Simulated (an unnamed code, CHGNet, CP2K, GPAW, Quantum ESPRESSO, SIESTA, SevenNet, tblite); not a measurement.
# SIESTA runs on glassy 76SiO2-24MgO (mol %) (94 atoms)

How do the settings of SIESTA change the result for glassy 76SiO2-24MgO (mol %) (94 atoms)? A plane-wave run serves as the yardstick.

Main program and level: SIESTA 5.4.2; the method is named at each step.

### 1. The starting structure

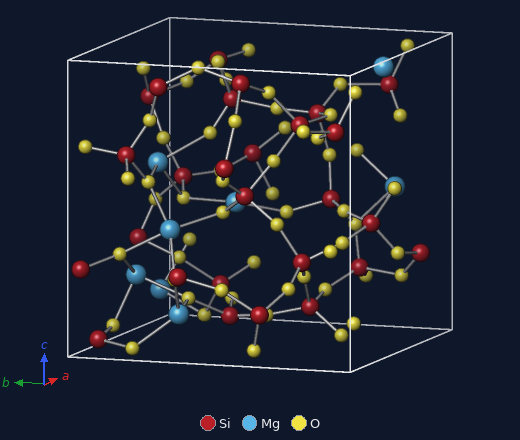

The starting structure, seen from a free direction (silicon red, magnesium blue, oxygen yellow). Bonds to atoms that aren't drawn are left out. Some periodic images of atoms are drawn too.

The cell holds 94 atoms: 26 Si, 8 Mg and 60 O. Its edges and angles: a = 10.793 Å, b = 10.793 Å, c = 10.793 Å, α = 90.0°, β = 90.0°, γ = 90.0°. 94 atoms (26 Si, 8 Mg, 60 O) placed at random at 2.34 g/cm³, melted at 4000 K for 10 ps at fixed volume with the Morse and Coulomb pair potential with partial charges (Pedone, Malavasi, Menziani, Cormack and Segre, J. Phys. Chem. B 110, 11780 (2006)). Quenched from 4000 K to 300 K at 50 K/ps and fixed volume, held 10 ps at zero pressure. Then every atom was moved at random, 0.05 Å r.m.s. a Cartesian component.

The yardstick, on the same geometry:

```
method                                           : Kohn-Sham DFT, PBE, SSSP efficiency 1.3.0 pseudopotentials, plane waves (Quantum ESPRESSO 7.5); sssp-pbe-1.3.0-efficiency, cutoffs 60/480 Ry, Γ point
r.m.s. force component                           : 2.817 eV/Å
longest force                                    : 15.85 eV/Å
pressure                                         : 5.792 GPa
gap (highest filled to lowest empty level) : 1.872 eV
time                                             : 3.4 min on 4 MPI ranks of Arm Neoverse V1, shared host
CPU time                                         : 13 min
```

### 2. PBE, DZP, shift 0.01 Ry, mesh 500 Ry

Method: Kohn-Sham DFT, PBE, PseudoDojo 0.4.1 norm-conserving pseudopotentials (converted to PSML), numerical atomic orbitals (DZP), diagonalisation.

The .psml files are PseudoDojo norm-conserving potentials that we converted to this format, checked against plane waves on the same files for H, C, O, Si, Ge and Ca alone.

input.fdf reads:

```
SystemLabel cell
NumberOfAtoms 94
NumberOfSpecies 3
%block ChemicalSpeciesLabel
  1 14 Si
  2 12 Mg
  3 8 O
%endblock ChemicalSpeciesLabel
LatticeConstant 1.0 Ang
%block LatticeVectors
  10.79285 0.00000 0.00000
  0.00000 10.79285 0.00000
  0.00000 0.00000 10.79285
%endblock LatticeVectors
PAO.BasisSize DZP
PAO.EnergyShift 0.01 Ry
XC.Functional GGA
XC.Authors PBE
MeshCutoff 500 Ry
%block kgrid_Monkhorst_Pack
  1 0 0 0.0
  0 1 0 0.0
  0 0 1 0.0
%endblock kgrid_Monkhorst_Pack
SolutionMethod diagon
OccupationFunction FD
ElectronicTemperature 580 K
SCF.Mixer.Method Pulay
SCF.Mixer.Weight 0.15
SCF.Mixer.History 8
SCF.Mix Hamiltonian
MaxSCFIterations 300
SCF.DM.Tolerance 1e-04
SCF.H.Tolerance 1.0e-3 eV
WriteForces T
Write.HirshfeldPop T
Write.VoronoiPop T
Write.DM F
Write.H F
XML.Write F
AtomicCoordinatesFormat Fractional
%block AtomicCoordinatesAndAtomicSpecies
  0.38739 0.31806 0.76144 1
  0.19643 0.45894 0.92096 1
  0.17301 0.11526 0.77764 1
  0.11345 0.99577 0.27881 1
  0.03829 0.45915 0.65718 1
  0.87780 0.17858 0.83486 1
  0.73073 0.97471 0.77573 1
  0.79672 0.25402 0.22659 1
  0.06892 0.34606 0.16507 1
  0.68900 0.31620 0.46885 1
  0.66219 0.35388 0.75960 1
  0.30592 0.28145 0.31144 1
  0.68878 0.99915 0.30382 1
  0.54024 0.33640 0.12638 1
  0.16035 0.85080 0.66470 1
  0.29221 0.47858 0.52700 1
  0.00918 0.61366 0.28767 1
  0.22889 0.97471 0.02866 1
  0.60159 0.63557 0.80273 1
  0.85400 0.77501 0.89065 1
  0.53187 0.61760 0.08221 1
  0.77222 0.73780 0.14817 1
  0.93970 0.68460 0.56796 1
  0.14164 0.73131 0.90325 1
  0.70793 0.84784 0.51527 1
  0.47982 0.09914 0.42878 1
  0.25750 0.73065 0.40537 2
  0.89075 0.99397 0.10010 2
  0.43759 0.83868 0.60165 2
  0.53602 0.59803 0.46534 2
  0.96990 0.19128 0.47692 2
  0.49723 0.06125 0.95509 2
  0.26181 0.70115 0.12134 2
  0.41718 0.90814 0.22234 2
  0.58347 0.80033 0.46281 3
  0.54285 0.02721 0.32273 3
  0.37048 0.97359 0.05480 3
  0.20542 0.05592 0.91104 3
  0.26351 0.80972 0.56164 3
  0.34907 0.15356 0.37787 3
  0.56859 0.22687 0.45061 3
  0.52067 0.48390 0.09340 3
  0.27684 0.21486 0.73822 3
  0.03891 0.46920 0.24627 3
  0.16691 0.83149 0.01402 3
  0.78921 0.26692 0.37271 3
  0.10139 0.44419 0.80813 3
  0.86618 0.89140 0.81048 3
  0.98571 0.71558 0.90739 3
  0.94470 0.57151 0.65858 3
  0.37213 0.40503 0.63749 3
  0.19001 0.60648 0.96818 3
  0.53805 0.26342 0.77665 3
  0.98883 0.63162 0.42754 3
  0.74463 0.95827 0.42762 3
  0.41937 0.72433 0.15215 3
[... 34 atom lines left out ...]
  0.14590 0.99076 0.68780 3
  0.02664 0.17536 0.79770 3
  0.15107 0.67596 0.25526 3
  0.54463 0.69248 0.69299 3
%endblock AtomicCoordinatesAndAtomicSpecies
```

Command:

```
$ OMP_NUM_THREADS=1 mpirun -np 2 siesta < input.fdf > output.txt
```

What it wrote:

```text
Version         : 5.4.2
reinit: System Name:
reinit: System Label: cell
initatom: Reading input for the pseudopotentials and atomic orbitals ----------
Species number:   1 Atomic number:   14 Label: Si
Species number:   2 Atomic number:   12 Label: Mg
Species number:   3 Atomic number:    8 Label: O
Ground state valence configuration (from tables):   3s02  3p02  3d00  4f00
Ground state valence configuration (from tables):   3s02  3p00  3d00  4f00
Ground state valence configuration (from tables):   2s02  2p04  3d00  4f00
---- Processing specs for species: Si
GGA--PBE XC_GGA_X_PBE--XC_GGA_C_PBE pb
---- Processing specs for species: Mg
GGA--PBE XC_GGA_X_PBE--XC_GGA_C_PBE pb
Semicore shell(s) with  8 electrons included in the valence for Mg
---- Processing specs for species: O
GGA--PBE XC_GGA_X_PBE--XC_GGA_C_PBE pb
Semicore shell(s): 2s 2p
Fallback to non-perturbative polarization scheme for Mg
Please see the manual if this is not desired in principle
Si pseudopotential only contains V_ls up to l=2 -- lmxkb reset.
Mg pseudopotential only contains V_ls up to l=1 -- lmxkb reset.
O pseudopotential only contains V_ls up to l=2 -- lmxkb reset.
Using PAO.SplitTailNorm
%block ChemicalSpeciesLabel
    1   14 Si                      # Species index, atomic number, species label
    2   12 Mg                      # Species index, atomic number, species label
    3    8 O                       # Species index, atomic number, species label
%endblock ChemicalSpeciesLabel
%block PAO.Basis                 # Define Basis set
Si                    2                    # Species label, number of l-shells
 n=3   0   2                         # n, l, Nzeta
   5.392      3.847
   1.000      1.000
 n=3   1   2 P   1                   # n, l, Nzeta, Polarization, NzetaPol
   6.844      4.952
[...]
Mg                    4                    # Species label, number of l-shells
 n=2   0   1                         # n, l, Nzeta
   2.332
   1.000
 n=3   0   2                         # n, l, Nzeta
[...]
n=2   1   1                         # n, l, Nzeta
   2.593
   1.000
 n=3   1   1                         # n, l, Nzeta
   7.124
   1.000
O                     2                    # Species label, number of l-shells
 n=2   0   2                         # n, l, Nzeta
[...]
n=2   1   2 P   1                   # n, l, Nzeta, Polarization, NzetaPol
   4.300      2.782
   1.000      1.000
%endblock PAO.Basis
coor:   Atomic-coordinates input format  =     Fractional
siesta: System type = bulk
initatomlists: Number of atoms, orbitals, and projectors:     94  1190  1312
siesta: ******************** Simulation parameters ****************************
Total number of electrons:   544.000000
Total ionic charge:   544.000000
 Kpoints in:            1 . Kpoints trimmed:            1
siesta: k-grid: Number of k-points = 1
siesta: k-points from Monkhorst-Pack grid
siesta: k-cutoff (effective) =     5.396 Ang
siesta: k-point supercell and displacements
siesta: k-grid:     1     0     0      0.000
siesta: k-grid:     0     1     0      0.000
siesta: k-grid:     0     0     1      0.000
                     ====================================
                        Single-point calculation
                     ====================================
outcell: Unit cell vectors (Ang):
       10.792850    0.000000    0.000000
        0.000000   10.792850    0.000000
        0.000000    0.000000   10.792850
outcell: Cell vector modules (Ang)   :   10.792850   10.792850   10.792850
outcell: Cell angles (23,13,12) (deg):     90.0000     90.0000     90.0000
outcell: Cell volume (Ang**3)        :   1257.2117
Gamma-point calculation with multiply-connected orbital pairs
Gamma-point calculation with multiply-connected orbital pairs
Folding of H and S implicitly performed
Folding of H and S implicitly performed
new_DM -- step:     1
Initializing Density Matrix...
Attempting to read DM from file... Failed...
DM filled with atomic data:
InitMesh: MESH = 150 x 150 x 150 = 3375000
InitMesh: Mesh cutoff (required, used) =   500.000   533.841 Ry
stepf: Fermi-Dirac step function
        iscf     Eharris(eV)        E_KS(eV)     FreeEng(eV)     dDmax    Ef(eV) dHmax(eV)
   scf:    1   -42705.748316   -42898.189248   -42898.189248  1.856716 -5.603970 13.311768
   scf:    2   -42982.912294   -42943.900702   -42943.900702  0.115702 -4.789011  8.046229
   scf:    3   -42981.291204   -42972.707658   -42972.707659  0.190653 -3.820587  2.724105
[...]
scf:   11   -42973.426888   -42973.426886   -42973.426887  0.000110 -3.932370  0.001217
   scf:   12   -42973.426888   -42973.426887   -42973.426888  0.000092 -3.932236  0.000408
SCF Convergence by DM+H criterion
max |DM_out - DM_in|         :     0.0000919716
max |H_out - H_in|      (eV) :     0.0004078489
SCF cycle converged after 12 iterations
Using DM_out to compute the final energy and forces
siesta: E_KS(eV) =           -42973.4269
siesta: E_KS - E_eggbox =    -42973.4269
siesta: Atomic forces (eV/Ang):
     1    0.200813    1.472991   -1.506880
     2   -4.594327   -1.389368    0.462221
     3   -4.297895    0.131627   -0.252588
[...]
93   -0.572306   -0.621588    0.769786
    94   -4.033367    3.037109   -5.946797
----------------------------------------
   Tot    0.022668   -0.010141   -0.043442
----------------------------------------
   Max   10.908026
   Res    2.896437    sqrt( Sum f_i^2 / 3N )
----------------------------------------
   Max   10.908026    constrained
Stress tensor Voigt[x,y,z,yz,xz,xy] (kbar):      -54.31      -79.79     -100.30       13.94      -17.01      -25.01
(Free)E + p*V (eV/cell)   -42912.1156
Target enthalpy (eV/cell)   -42973.4269
siesta: Program's energy decomposition (eV):
siesta: Ebs     =    -10333.767412
siesta: Eions   =     60166.065585
siesta: Ena     =      7781.464295
siesta: Ekin    =     27196.442643
siesta: Enl     =     -8017.014413
siesta: DEna    =       -18.906344
siesta: DUscf   =        44.240246
siesta: Ex      =     -9145.175077
siesta: Ec      =      -648.412653
siesta: Exc     =     -9793.587730
siesta: Eharris =    -42973.426888
siesta: Etot    =    -42973.426887
siesta: FreeEng =    -42973.426888
siesta: Final energy (eV):
siesta:  Band Struct. =  -10333.767412
siesta:       Kinetic =   27196.442643
siesta:       Hartree =   17011.878555
siesta:         Exch. =   -9145.175077
siesta:         Corr. =    -648.412653
siesta:   Exch.-corr. =   -9793.587730
siesta:  Ion-electron =  -60345.874965
siesta:       Ion-ion =  -17042.285390
siesta:         Total =  -42973.426887
siesta:         Fermi =      -3.932236
siesta: Stress tensor (static) (eV/Ang**3):
siesta:    -0.033895   -0.015612   -0.010614
siesta:    -0.015613   -0.049804    0.008700
siesta:    -0.010614    0.008699   -0.062605
siesta: Cell volume =       1257.211728 Ang**3
siesta: Pressure (static):
siesta:                Solid            Molecule  Units
siesta:           0.00053115          0.00057711  Ry/Bohr**3
siesta:           0.04876770          0.05298813  eV/Ang**3
siesta:          78.13446905         84.89634748  kBar
    Orbital volume contribution        =          36.238733 eV
    (Free)E + p_basis*V_orbitals       =      -42937.188154 eV
    (Free)Eharris+ p_basis*V_orbitals  =      -42937.188155 eV
Hirshfeld Atomic Populations:
Atom #   charge [q] valence [e]  Species
     1     0.475804    3.524196  Si
     2     0.441825    3.558175  Si
     3     0.469120    3.530880  Si
[...]
27     0.487104    9.512896  Mg
    28     0.474393    9.525607  Mg
    29     0.499908    9.500092  Mg
[...]
35    -0.336867    6.336867  O
    36    -0.160020    6.160020  O
    37    -0.287224    6.287224  O
[...]
--------------------
 Total     0.000001
Voronoi Atomic Populations:
Atom #   charge [q] valence [e]  Species
[...]
25     0.442340    3.557660  Si
    26     0.472674    3.527326  Si
[...]
33     0.510467    9.489533  Mg
    34     0.602363    9.397637  Mg
[...]
93    -0.419186    6.419186  O
    94    -0.379803    6.379803  O
--------------------
 Total     0.000000
```

Banners, paths, timers and routine set-up lines are dropped from the logs unmarked, and long logs keep their key lines alone; longer cuts are marked.

Compared with the plane-wave run:

```
r.m.s. force component                           : 2.896 eV/Å
r.m.s. difference of force components            : 203.3 meV/Å
longest difference of force vectors              : 812.5 meV/Å
force difference over r.m.s. force               : 7.218 %
slope of forces against the reference's          : 1.026
correlation of force components                  : 0.9979
gap (highest filled to lowest empty level) : 1.672 eV
gap difference                                   : -0.2005 eV
pressure                                         : 7.814 GPa
pressure difference                              : 2.021 GPa
```

Length of the force difference by element (eV/Å):

```csv
element,atoms,mean,most
Mg,8,0.30,0.42
O,60,0.33,0.81
Si,26,0.29,0.53
```

Levels nearest the highest filled one (eV from it): -1.83, -1.64, -1.56, -1.53, -1.43, -1.36, -1.26, -1.15, -1.05, -0.97, -0.92, 0.00, 1.67, 2.68, 2.99, 3.24, 3.40, 3.58, 3.81, 3.89, 4.08, 4.31, 4.56, 4.59.

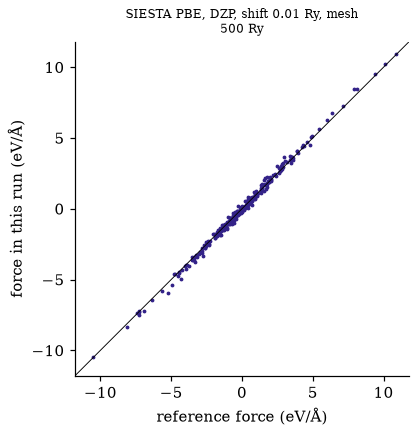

Force components against those of the reference; the line marks equality.

A closer look about O56, picked at random: 13 atoms, nearest first, numbered in the order of the input, with positions taken from that point.

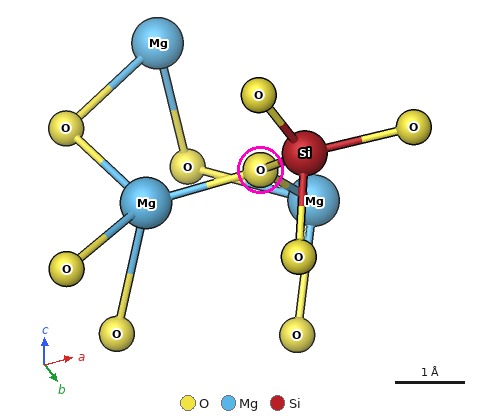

The atoms of the table, within 3.4 Å (arrows a, b, c point along x, y, z); some may hide others; the central atom is ringed.

```csv
atom,x,y,z,distance (Å),bonds,Hirshfeld charge (e),Fx,Fy,Fz (eV/Å)
O56,0.00,0.00,0.00,0.00,3,-0.33,4.73,-1.15,0.64
Mg33,-1.70,-0.25,-0.33,1.75,4,0.45,-3.64,-0.72,0.04
Si21,1.21,-1.15,-0.75,1.84,4,0.42,-1.11,9.50,-0.57
Mg34,-0.02,1.98,0.76,2.12,4,0.56,-0.51,0.04,0.59
O72,1.00,-0.77,-2.30,2.62,2,-0.25,0.71,0.18,-3.09
O70,2.73,-0.68,-0.36,2.84,2,-0.18,-10.44,-8.32,-2.59
O42,1.09,-2.59,-0.63,2.89,2,-0.19,-1.24,-7.28,0.69
O37,-0.53,2.69,-1.05,2.94,3,-0.29,3.63,-0.93,0.75
O93,-2.90,-0.52,1.11,3.15,3,-0.33,-0.57,-0.62,0.77
Mg27,-1.75,0.07,2.73,3.24,4,0.49,-1.87,0.11,-1.07
O60,-2.02,1.89,1.80,3.30,3,-0.32,2.14,0.02,-0.96
O45,-2.72,1.16,-1.49,3.31,3,-0.17,1.10,0.48,0.70
O52,-2.48,-1.27,-1.99,3.42,3,-0.16,2.01,-0.87,0.80
```

Forces lie 7.2 % from the reference's.

### 3. PBE, SZ, shift 0.01 Ry, mesh 500 Ry

Method: Kohn-Sham DFT, PBE, PseudoDojo 0.4.1 norm-conserving pseudopotentials (converted to PSML), numerical atomic orbitals (SZ), diagonalisation.

Edit input.fdf of step 2 so:

```diff
@@ -14,3 +14,3 @@
 %endblock LatticeVectors
-PAO.BasisSize DZP
+PAO.BasisSize SZ
 PAO.EnergyShift 0.01 Ry
```

Command:

```
$ OMP_NUM_THREADS=1 siesta < input.fdf > output.txt
```

What it wrote:

```text
Version         : 5.4.2
reinit: System Name:
reinit: System Label: cell
initatom: Reading input for the pseudopotentials and atomic orbitals ----------
Species number:   1 Atomic number:   14 Label: Si
Species number:   2 Atomic number:   12 Label: Mg
Species number:   3 Atomic number:    8 Label: O
Ground state valence configuration (from tables):   3s02  3p02  3d00  4f00
Ground state valence configuration (from tables):   3s02  3p00  3d00  4f00
Ground state valence configuration (from tables):   2s02  2p04  3d00  4f00
---- Processing specs for species: Si
GGA--PBE XC_GGA_X_PBE--XC_GGA_C_PBE pb
---- Processing specs for species: Mg
GGA--PBE XC_GGA_X_PBE--XC_GGA_C_PBE pb
Semicore shell(s) with  8 electrons included in the valence for Mg
---- Processing specs for species: O
[... lines left out ...]
Total number of electrons:   544.000000
[... lines left out ...]
stepf: Fermi-Dirac step function
        iscf     Eharris(eV)        E_KS(eV)     FreeEng(eV)     dDmax    Ef(eV) dHmax(eV)
[... lines left out ...]
SCF Convergence by DM+H criterion
[... lines left out ...]
SCF cycle converged after 25 iterations
[... lines left out ...]
   Max   12.558821
[... lines left out ...]
   Max   12.558821    constrained
Stress tensor Voigt[x,y,z,yz,xz,xy] (kbar):     -213.52     -224.41     -252.82       21.82      -18.23      -26.18
[... lines left out ...]
siesta: Etot    =    -42776.453005
siesta: FreeEng =    -42776.480434
siesta: Final energy (eV):
siesta:  Band Struct. =   -9568.355363
siesta:       Kinetic =   28343.508300
siesta:       Hartree =   17624.001475
siesta:         Exch. =   -9316.840718
siesta:         Corr. =    -648.078373
siesta:   Exch.-corr. =   -9964.919091
siesta:  Ion-electron =  -61736.758299
siesta:       Ion-ion =  -17042.285390
siesta:         Total =  -42776.453005
siesta:         Fermi =      -2.134631
siesta: Stress tensor (static) (eV/Ang**3):
siesta:    -0.133268   -0.016342   -0.011376
siesta:    -0.016342   -0.140065    0.013619
siesta:    -0.011376    0.013619   -0.157798
siesta: Cell volume =       1257.211728 Ang**3
siesta: Pressure (static):
siesta:                Solid            Molecule  Units
siesta:           0.00156520          0.00156526  Ry/Bohr**3
siesta:           0.14371041          0.14371510  eV/Ang**3
siesta:         230.24946471        230.25697040  kBar
    Orbital volume contribution        =          17.788920 eV
    (Free)E + p_basis*V_orbitals       =      -42758.691514 eV
    (Free)Eharris+ p_basis*V_orbitals  =      -42758.691492 eV
Hirshfeld Atomic Populations:
Atom #   charge [q] valence [e]  Species
     1     0.603112    3.396888  Si
     2     0.595196    3.404804  Si
     3     0.614591    3.385409  Si
[...]
27     0.643059    9.356941  Mg
    28     0.616276    9.383724  Mg
    29     0.666967    9.333033  Mg
[...]
35    -0.434067    6.434067  O
    36    -0.257011    6.257011  O
    37    -0.378675    6.378675  O
[...]
--------------------
 Total    -0.000010
Voronoi Atomic Populations:
Atom #   charge [q] valence [e]  Species
[...]
25     0.592418    3.407582  Si
    26     0.564157    3.435843  Si
[...]
33     0.591153    9.408847  Mg
    34     0.642645    9.357355  Mg
[...]
93    -0.431872    6.431872  O
    94    -0.414727    6.414727  O
--------------------
 Total    -0.000010
```

Compared with the plane-wave run:

| Quantity | Value |
| --- | --- |
| r.m.s. force component | 3.597 eV/Å |
| r.m.s. difference of force components | 1163 meV/Å |
| longest difference of force vectors | 5108 meV/Å |
| force difference over r.m.s. force | 41.29 % |
| slope of forces against the reference's | 1.23 |
| correlation of force components | 0.9632 |
| pressure | 23.02 GPa |
| pressure difference | 17.23 GPa |

This is a coarse setting, run to see what it loses.

Against the first run (7.2 %), the force difference from the reference is 41 % (25 SCF steps against 12), with 384 basis functions against 1190: the smaller basis costs accuracy.

(Part 1 of 2 ends here.)

[Also dropped from logs without a mark: logging warnings of Python, and SIESTA's first energy breakdown and zero terms.]

[Logs are printed without paths, hosts, clocks, repeated set-up lines and the standing remarks that a program may print on its own settings, such as how far it seeks lower states.]

[Hosts, paths, dates, database ids (printed as entryN), source tags and the programs' standing remarks are cut or masked in the printed files.]
